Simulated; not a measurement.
**Single-point calculation of Rh12H**

The run: single-point calculation of Rh12H (slab, 13 atoms in the cell). Method and program: DFT, r2SCAN, plane waves, PAW, PAW set soft_1, no spin polarisation.

The structure derives from an entry of the Crystallography Open Database.

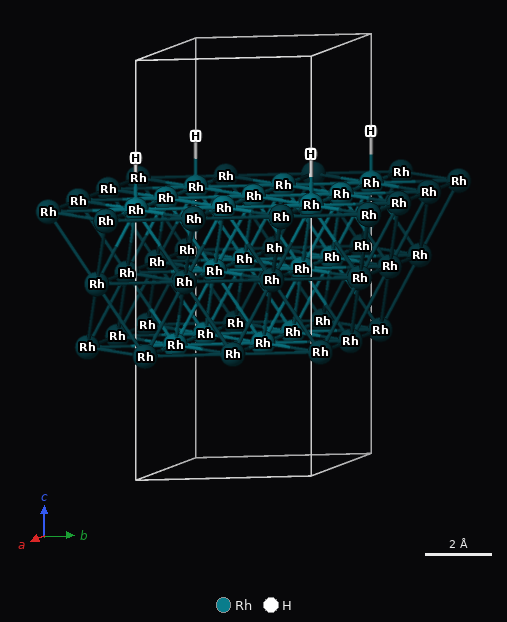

**Figure 1.** The structure as given in the input (ball-and-stick view of the cell of the calculation, with the vacuum cut short, seen slightly off an axis; neighbours outside the cell are drawn fainter).

Summary

- outcome: converged
- electrons treated: 205
- free energy: −76992.8652 eV
- Fermi energy: 3.923 eV
- gap on the k-point mesh: none (metallic)
- largest force (length of the vector): 0.385 eV/Å
- hardware: 4 threads of Arm Neoverse V2, 24 GiB of memory available, shared host
- wall time: 18 s (CPU time 60 s)
- peak memory: 2.1 GiB

Remarks

Settings chosen away from the usual ones: scf.algorithm set to density_mixing; kpoints.mp_grid.grid set to [4, 4, 1] (from [6, 6, 1]); hamiltonian.xc set to r2scan (from pbe); basis.ecutwfc removed. These settings are looser than, or depart from, a standard set-up, so the numbers are not reference values for this system.

Input file
```yaml
crystal:
  lattice:
    - [5.4165863251, 0.0, 0.0]
    - [-2.7082931626, 4.6909013593, 0.0]
    - [0.0, 0.0, 19.7966118206]
  atoms:
    - { symbol: Rh, position: [0.3333333333, 0.1666666667, 0.2020547777] }
    - { symbol: Rh, position: [0.3333333333, 0.6666666667, 0.2020547777] }
    - { symbol: Rh, position: [0.8333333333, 0.1666666667, 0.2020547777] }
    - { symbol: Rh, position: [0.8333333333, 0.6666666667, 0.2020547777] }
    - { symbol: Rh, position: [0.1666666667, 0.3333333333, 0.3106031918] }
    - { symbol: Rh, position: [0.1666666667, 0.8333333333, 0.3106031918] }
    - { symbol: Rh, position: [0.6666666667, 0.3333333333, 0.3106031918] }
    - { symbol: Rh, position: [0.6666666667, 0.8333333333, 0.3106031918] }
    - { symbol: Rh, position: [0.0, 0.0, 0.4190925142] }
    - { symbol: Rh, position: [0.0, 0.5, 0.4190925142] }
    - { symbol: Rh, position: [0.5, 0.0, 0.4190925142] }
    - { symbol: Rh, position: [0.5, 0.5, 0.4190925142] }
    - { symbol: H, position: [0.0, 0.0, 0.4989845994] }
kpoints:
  mp_grid: { grid: [4, 4, 1] }
hamiltonian:
  xc: r2scan
  pseudopotentials: { kind: paw, paw: { folder: soft_1 } }
scf:
  occupations: { method: gaussian, width: 0.1 }
  algorithm: density_mixing
output:
  forces: true
  eigenvalues: true
efield:
  axis: 3
  dipole_correction: true
  ramp_width: 0.04
```

Launched with:
```bash
dft run input.yaml --threads 4 --pin off --max-ram 12288MiB --backend cpu --events-out ev --progress --plain --runs-dir out
```

What the program printed
```
Engine: dft, aarch64-unknown-linux-gnu
Pseudopotentials: kind: paw
Pseudopotential: Rh, paw, valence charge 17, recommended cutoff 500 eV (meta_gga), [file]
Pseudopotential: H, paw, valence charge 1, recommended cutoff 500 eV (meta_gga), [file]
Functional definition: r2SCAN
  parameter k0 = 0.174
  parameter k1 = 0.065
  parameter a1 = 4.9479
  exchange = r2scan_x(k0 = k0, k1 = k1, a1 = a1)
  correlation = r2scan_c
Crystal: 13 atoms, lattice volume = 503.006 Å³
Basis set: ecut = 500 eV, 12709 PW (Γ), exchange–correlation on 160×160×600 points (64 copies of the dense FFT grid, shifted against one another)
Bands: 123, of which v1, the nominal top of the filled ones, is band 103 counted from 1 (102 counted from 0)
Symmetry: 6 space group operations
Space group: P3m1 (ITA 156), of the structure as read, at distance tolerance 8.0e-5 Å
k-points: 4 of 16 (time reversal used)
Non-local potential: Rh, projectors of the file, l = 0: 3, l = 1: 2, l = 2: 2, l = 3: 1
Non-local potential: H, projectors of the file, l = 0: 2, l = 1: 1
PAW form: soft (Blöchl's): semilocal exchange-correlation on the pseudo side does not see the compensation charge
PAW frozen core: Rh, regenerated for the run's functional (the file was generated under x = pbe(κ = 0.804, μ = 0.2195149727645171), c = pbe(β = 0.06672455060314922))
PAW one-centre angular grid: Rh, 590 points (default); XC on 160 Gauss nodes
PAW one-centre angular grid: H, 302 points (default); XC on 160 Gauss nodes
Initial density: superposition of atomic densities (neutral atoms: chi_scale 0, normalization atom)
Initial wavefunctions: pseudopotential atomic-orbital guess
Functional: x = r2scan, c = r2scan; τ floored in thin density (d = 2e-4 eV/Å³)
SCF iter   1: F=—  HF=-76996.666920 eV  |F-HF|=—  |Δ(HF+E_count)|=         —  Δρ=5.44e-2  dr2=1.69e1  dr2_τ=3.96e-1  ethr=3.10e-3  p=0.000 e·Å  D=1.49e-6 V/Å  ΔV_dip=-0.00 eV  dr2_dipole=3.19e-1  V_vac-E_F(+/−)=5.96/5.96 eV  ⟨swp⟩=7.8  Hψ=2037  notcnv=0
efield: sawtooth ramp at fractional position 0.8305 (placed from the atoms, in the widest stretch of the axis that holds none; the zero of the levels goes with the place), width 0.0400; the density the first Hamiltonian is built on has a dipole p = 0.000 e·Å; the dipole correction subtracts the counter field D = 1.49e-6 V/Å, which shifts the + side's vacuum level by -0.00 eV against the − side's; the planar-averaged density in the ramp window peaks in size at 4.4e-5 e/Å³
preconditioner: auto → LDOS  [metal: Δε(μ)=0.036 eV  Ē_g=5.551 eV  σ=0.100 eV  W_gap=0.20  n_scr=110 (ndim 8)  ℏωp=17.3 eV  f_vac=0.587  D(μ)=21.57/eV (n_scr^D=190)  β→1.0]
SCF iter   2: F=—  HF=-76998.104781 eV  |F-HF|=—  |Δ(HF+E_count)|=    1.44e0  Δρ=5.80e-2  dr2=1.91e1  dr2_τ=1.55e0  ethr=3.10e-3  p=-0.049 e·Å  D=-1.78e-2 V/Å  ΔV_dip=0.35 eV  dr2_dipole=9.58e-3  V_vac-E_F(+/−)=5.64/5.29 eV  ⟨swp⟩=3.2  Hψ=1285  notcnv=0  defer=36
SCF iter   3: F=—  HF=-76992.816564 eV  |F-HF|=—  |Δ(HF+E_count)|=    5.29e0  Δρ=6.42e-3  dr2=2.40e-1  dr2_τ=1.93e-2  ethr=3.10e-3  p=-0.025 e·Å  D=-9.08e-3 V/Å  ΔV_dip=0.18 eV  dr2_dipole=1.18e-2  V_vac-E_F(+/−)=5.54/5.36 eV  ⟨swp⟩=2.8  Hψ=1088  notcnv=0  defer=34
SCF iter   4: F=—  HF=-76992.862856 eV  |F-HF|=—  |Δ(HF+E_count)|=   4.63e-2  Δρ=2.68e-3  dr2=5.86e-2  dr2_τ=4.96e-3  ethr=1.17e-4  p=-0.027 e·Å  D=-9.63e-3 V/Å  ΔV_dip=0.19 eV  dr2_dipole=2.90e-3  V_vac-E_F(+/−)=5.33/5.14 eV  ⟨swp⟩=2.0  Hψ=829  notcnv=0  defer=39
SCF iter   5: F=—  HF=-76992.863576 eV  |F-HF|=—  |Δ(HF+E_count)|=   7.19e-4  Δρ=9.51e-4  dr2=9.31e-3  dr2_τ=4.15e-4  ethr=2.86e-5  p=-0.029 e·Å  D=-1.03e-2 V/Å  ΔV_dip=0.20 eV  dr2_dipole=2.08e-5  V_vac-E_F(+/−)=5.28/5.07 eV  ⟨swp⟩=2.0  Hψ=699  notcnv=0  defer=39
SCF iter   6: F=—  HF=-76992.864713 eV  |F-HF|=—  |Δ(HF+E_count)|=   1.14e-3  Δρ=4.69e-4  dr2=2.67e-3  dr2_τ=8.12e-5  ethr=4.54e-6  p=-0.031 e·Å  D=-1.11e-2 V/Å  ΔV_dip=0.22 eV  dr2_dipole=7.47e-6  V_vac-E_F(+/−)=5.25/5.03 eV  ⟨swp⟩=2.2  Hψ=661  notcnv=0  defer=39
SCF iter   7: F=—  HF=-76992.864897 eV  |F-HF|=—  |Δ(HF+E_count)|=   1.84e-4  Δρ=1.76e-4  dr2=5.13e-4  dr2_τ=2.14e-5  ethr=1.30e-6  p=-0.033 e·Å  D=-1.18e-2 V/Å  ΔV_dip=0.23 eV  dr2_dipole=1.42e-6  V_vac-E_F(+/−)=5.23/5.00 eV  ⟨swp⟩=2.0  Hψ=643  notcnv=0  defer=39
SCF iter   8: F=—  HF=-76992.864867 eV  |F-HF|=—  |Δ(HF+E_count)|=   2.96e-5  Δρ=6.83e-5  dr2=6.68e-5  dr2_τ=2.88e-6  ethr=2.50e-7  p=-0.034 e·Å  D=-1.21e-2 V/Å  ΔV_dip=0.24 eV  dr2_dipole=1.48e-7  V_vac-E_F(+/−)=5.23/4.99 eV  ⟨swp⟩=2.0  Hψ=674  notcnv=0  defer=39
SCF iter   9: F=—  HF=-76992.865180 eV  |F-HF|=—  |Δ(HF+E_count)|=   3.13e-4  Δρ=3.38e-5  dr2=1.02e-5  dr2_τ=3.33e-7  ethr=3.26e-8  p=-0.034 e·Å  D=-1.22e-2 V/Å  ΔV_dip=0.24 eV  dr2_dipole=1.05e-8  V_vac-E_F(+/−)=5.23/4.99 eV  ⟨swp⟩=2.2  Hψ=714  notcnv=0  defer=39
SCF iter  10: F=—  HF=-76992.865182 eV  |F-HF|=—  |Δ(HF+E_count)|=   2.40e-6  Δρ=1.07e-5  dr2=1.52e-6  dr2_τ=4.90e-8  ethr=4.98e-9  p=-0.034 e·Å  D=-1.23e-2 V/Å  ΔV_dip=0.24 eV  dr2_dipole=2.01e-7  V_vac-E_F(+/−)=5.23/4.98 eV  ⟨swp⟩=2.2  Hψ=674  notcnv=0  defer=39
SCF iter  11: F=—  HF=-76992.865183 eV  |F-HF|=—  |Δ(HF+E_count)|=   3.36e-7  Δρ=4.98e-6  dr2=2.98e-7  dr2_τ=9.73e-9  ethr=7.43e-10  p=-0.034 e·Å  D=-1.23e-2 V/Å  ΔV_dip=0.24 eV  dr2_dipole=5.42e-8  V_vac-E_F(+/−)=5.23/4.98 eV  ⟨swp⟩=2.2  Hψ=710  notcnv=0  defer=39
SCF iter  12: F=—  HF=-76992.865183 eV  |F-HF|=—  |Δ(HF+E_count)|=   9.07e-8  Δρ=2.57e-6  dr2=1.37e-7  dr2_τ=2.17e-9  ethr=4.88e-11  p=-0.034 e·Å  D=-1.23e-2 V/Å  ΔV_dip=0.24 eV  dr2_dipole=3.54e-8  V_vac-E_F(+/−)=5.23/4.98 eV  ⟨swp⟩=14.5  Hψ=2298  notcnv=0
SCF iter  13: F=-76992.865183 eV  HF=-76992.865183 eV  |F-HF|=9.17e-10  |Δ(HF+E_count)|=   2.85e-8  Δρ=7.44e-7  dr2=8.83e-9  dr2_τ=3.58e-10  ethr=4.88e-11  p=-0.034 e·Å  D=-1.23e-2 V/Å  ΔV_dip=0.24 eV  dr2_dipole=2.89e-9  V_vac-E_F(+/−)=5.23/4.98 eV  ⟨swp⟩=7.0  Hψ=1490  notcnv=0
SCF 1 converged in 13 iterations: F = -76992.865183 eV  dr2 = 8.83e-9
  greatest PAW one-centre occupation: 1.001 electrons in one spin orbital (limit 2), on the Rh atom at site 8 (counted from 0), in its partial waves of l = 0
```

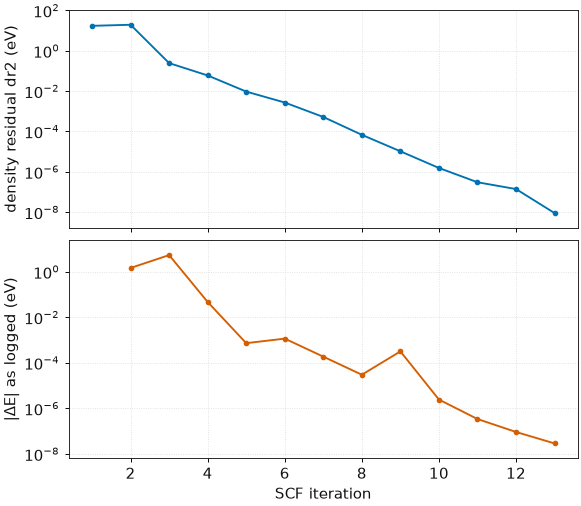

**Figure 2.** Convergence of the self-consistent field: density residual dr2 and size of the energy change against the SCF iteration. The residual falls almost steadily, with no more than small rises.

```
SCF converged after 13 iterations
Free energy (F): -76992.865183 eV
Harris-Foulkes:  -76992.865183 eV  (|F-HF|=9.17e-10)
Internal energy: -76992.748943 eV  (E = F + TS)
E sigma→0 (E₀):  -76992.807063 eV
Entropy (-TS):   -0.116240 eV (-8.942 meV/atom)
Fermi energy:    3.922594 eV
Dipole field:    D = -0.012326 V/Å  (p = -0.034264 e·Å, saw-weighted, corrected)
Work function:   Φ+ = 5.2276 eV   Φ− = 4.9836 eV
Levels:          The Fermi level and band energies are counted from a zero that moves with the ramp; work functions are not
--- Per-component energies (eV) ---
  E_band       = -4909.533874
  E_kinetic    = 6443.905976
  E_local      = -248950.720748  (includes V_loc(G=0)·N_el)
  E_nonlocal   = 3597.289509
  E_hartree    = 120360.693117
  E_xc         = -2337.343567
  E_vxc        = -3399.326574  (∫ρ·V_xc dr)
  E_paw        = -43469.406184  (= ΣΔE_a)
  E_vpaw       = -3557.894788  (= ΣTr[D̂ρ^β])
  E_aug_tail   = -0.001104  (compensation charges beyond the density's cutoff)
  E_vtau       = 237.771617  (kinetic-family band-sum trace: ∫τ·v_τ [+ j·A + Jᵃ·Aᵃ] dr)
  E_efield     = 0.000211  (sawtooth field / dipole correction)
  E_vefield    = -1.951325  (∫n·V_field dr)
  E_ewald      = 87367.273314
  E_core_change = -4.439468  (= ΣΔE_core)
  E_smearing   = -0.116240  (= −TS)
  E_closure    = 0.000000  (closes the sum)
  Σ components = -76992.865183   (vs F -76992.865183, Δ=0.00e0)
--- Forces (eV/Å), atoms counted from 1 ---
  atom   1  Rh    -0.08397198    -0.04848124     0.24646703
  atom   2  Rh    -0.00000000     0.00000000     0.02751183
  atom   3  Rh     0.08397198    -0.04848124     0.24646703
  atom   4  Rh    -0.00000000     0.09696249     0.24646703
  atom   5  Rh    -0.00000000     0.00737293     0.02859192
  atom   6  Rh     0.00638515    -0.00368647     0.02859192
  atom   7  Rh    -0.00000000     0.00000000    -0.06010530
  atom   8  Rh    -0.00638515    -0.00368647     0.02859192
  atom   9  Rh     0.00000000     0.00000000     0.38481011
  atom  10  Rh     0.05122259     0.02957338    -0.33507579
  atom  11  Rh     0.00000000    -0.05914676    -0.33507579
  atom  12  Rh    -0.05122259     0.02957338    -0.33507579
  atom  13  H     -0.00000000    -0.00000000    -0.17215816
  max |Σ_I F_I| component: 7.97e-6 eV/Å
--- Band table (eV) ---
  k-point 0: bands = ["-77.2676", "-77.1973", "-77.1806", "-77.1806", "-76.9531", "-76.8072", "-76.7951", "-76.7475", "-76.7475", "-76.7421", "-76.7421", "-76.7025", "-44.5956", "-44.5956", "-44.5821", "-44.5414", "-44.4659", "-44.4531", "-44.4531", "-44.2098", "-44.2098", "-44.1967", "-44.1496", "-44.1455", "-44.1455", "-44.0882", "-44.0755", "-44.0755", "-44.0028", "-44.0028", "-44.0006", "-43.8136", "-43.8136", "-43.7981", "-43.7649", "-43.7497", "-43.7497", "-43.7472", "-43.7403", "-43.7403", "-43.6883", "-43.6883", "-43.6869", "-43.6623", "-43.6591", "-43.6591", "-43.6171", "-43.6171", "-3.4196", "-2.1261", "-2.1241", "-2.1241", "-2.0884", "-1.9613", "-1.8544", "-1.7841", "-1.7841", "-1.6000", "-1.5978", "-1.5978", "-1.1578", "-1.1480", "-1.1480", "-0.4409", "0.0081", "0.0081", "0.0364", "0.6304", "0.6304", "0.6707", "0.7951", "0.7951", "0.9666", "1.0757", "1.0757", "1.0981", "1.1016", "1.1016", "1.4352", "1.4352", "1.6199", "2.0692", "2.0692", "2.7359", "2.7359", "2.7596", "2.7885", "2.8529", "2.8529", "3.0513", "3.0513", "3.0783", "3.4206", "3.4206", "3.9470", "4.1043", "4.1043", "4.1386", "4.1885", "4.1885", "4.2953", "4.2953", "4.4708", "4.4708", "4.4758", "4.8075", "4.8075", "4.8167", "4.8940", "4.9097", "4.9097", "4.9108", "5.9864", "6.0357", "6.0357", "7.5605", "7.9639", "7.9655", "7.9655", "8.1783", "8.1783", "8.7616", "8.9481"]
  k-point 1: bands = ["-77.2565", "-77.2028", "-77.1864", "-77.1806", "-76.9508", "-76.7975", "-76.7905", "-76.7543", "-76.7497", "-76.7475", "-76.7421", "-76.7048", "-44.5519", "-44.5430", "-44.5211", "-44.5096", "-44.4560", "-44.4407", "-44.4370", "-44.2098", "-44.2074", "-44.1624", "-44.1509", "-44.1289", "-44.1257", "-44.1063", "-44.0641", "-44.0520", "-44.0397", "-44.0227", "-43.9803", "-43.8590", "-43.8271", "-43.7962", "-43.7944", "-43.7771", "-43.7697", "-43.7404", "-43.7330", "-43.7324", "-43.7271", "-43.7048", "-43.6957", "-43.6925", "-43.6780", "-43.6770", "-43.6584", "-43.6355", "-2.8954", "-1.9038", "-1.7223", "-1.7217", "-1.7019", "-1.6464", "-1.5343", "-1.4636", "-1.4041", "-1.3654", "-1.3088", "-1.3087", "-0.9054", "-0.6781", "-0.6710", "-0.4378", "-0.0084", "0.0049", "0.2077", "0.4548", "0.5486", "0.7840", "0.7883", "0.8089", "0.8484", "0.8887", "1.0291", "1.1720", "1.2047", "1.3430", "1.3817", "1.5107", "1.6645", "1.6850", "1.8376", "1.9743", "2.3346", "2.3719", "2.5010", "2.6180", "2.7053", "2.7299", "2.7314", "2.7568", "2.9367", "3.1065", "3.1216", "3.4410", "3.4446", "3.6186", "3.6919", "3.7612", "3.7813", "3.8940", "4.0012", "4.0805", "4.2061", "4.2154", "4.2618", "4.3219", "4.5222", "4.5384", "4.6123", "4.7473", "5.2748", "6.4444", "6.9255", "6.9296", "7.5649", "7.8451", "7.9918", "9.0687", "9.3520", "9.6721", "9.9382"]
  k-point 2: bands = ["-77.2356", "-77.2207", "-77.1894", "-77.1806", "-76.9485", "-76.7840", "-76.7783", "-76.7664", "-76.7638", "-76.7475", "-76.7421", "-76.7068", "-44.4903", "-44.4812", "-44.4788", "-44.4688", "-44.4290", "-44.4209", "-44.3187", "-44.3115", "-44.2728", "-44.2718", "-44.1226", "-44.0894", "-44.0852", "-44.0648", "-44.0197", "-44.0048", "-44.0022", "-43.9845", "-43.9115", "-43.9003", "-43.8905", "-43.8864", "-43.8712", "-43.8567", "-43.8275", "-43.7491", "-43.7483", "-43.7343", "-43.7109", "-43.7084", "-43.7049", "-43.6982", "-43.6956", "-43.6943", "-43.6687", "-43.6575", "-1.9488", "-1.8330", "-1.3321", "-1.2725", "-1.2648", "-1.2153", "-1.0523", "-1.0017", "-0.9891", "-0.7631", "-0.7166", "-0.6863", "-0.3881", "-0.3568", "-0.3068", "-0.3068", "-0.2435", "0.1114", "0.1650", "0.2427", "0.4018", "0.4065", "0.6426", "0.8818", "0.9643", "1.1985", "1.2043", "1.2044", "1.2226", "1.4242", "1.4406", "1.4476", "1.4542", "1.5919", "1.6127", "1.6414", "1.6657", "1.7214", "1.7397", "1.7468", "1.9737", "2.1651", "2.1820", "2.5607", "2.5744", "2.5871", "2.7543", "2.8422", "2.8923", "2.9139", "3.0176", "3.0259", "3.0593", "3.4555", "3.4974", "3.5092", "3.5903", "3.9275", "4.1190", "4.1988", "4.3701", "4.3847", "4.5859", "4.6383", "5.6769", "6.6422", "7.2536", "7.2618", "7.7791", "8.1522", "8.5154", "9.0780", "9.7802", "10.2804", "10.5812"]
  k-point 3: bands = ["-77.2387", "-77.2109", "-77.2007", "-77.1761", "-76.9486", "-76.7836", "-76.7803", "-76.7657", "-76.7603", "-76.7467", "-76.7464", "-76.7061", "-44.4912", "-44.4876", "-44.4551", "-44.4442", "-44.4257", "-44.4186", "-44.4134", "-44.3389", "-44.2438", "-44.1573", "-44.1546", "-44.1100", "-44.0764", "-44.0565", "-44.0481", "-44.0258", "-43.9949", "-43.9702", "-43.9629", "-43.9483", "-43.9051", "-43.8653", "-43.8244", "-43.7976", "-43.7798", "-43.7587", "-43.7522", "-43.7402", "-43.7236", "-43.7214", "-43.7181", "-43.7008", "-43.6972", "-43.6926", "-43.6741", "-43.6569", "-2.0508", "-1.4667", "-1.3412", "-1.2790", "-1.2124", "-1.1521", "-1.1099", "-1.0144", "-0.9949", "-0.8458", "-0.7723", "-0.7067", "-0.5582", "-0.4379", "-0.2432", "-0.2411", "-0.0342", "0.1035", "0.1902", "0.2238", "0.3849", "0.5091", "0.5266", "0.5405", "0.8058", "0.9733", "1.0745", "1.0800", "1.0929", "1.1276", "1.2914", "1.3240", "1.3953", "1.5816", "1.5866", "1.6742", "1.7312", "1.9177", "1.9674", "1.9906", "2.0003", "2.1169", "2.4989", "2.5248", "2.5649", "2.6421", "2.7267", "2.7767", "2.9095", "3.1145", "3.1879", "3.3316", "3.4139", "3.5266", "3.9231", "3.9594", "3.9924", "4.0010", "4.1135", "4.2331", "4.2442", "4.3207", "4.6941", "4.7023", "4.9211", "5.2775", "5.8574", "7.0999", "7.9670", "8.3725", "9.7930", "9.9428", "10.2002", "10.4269", "10.5795"]
```
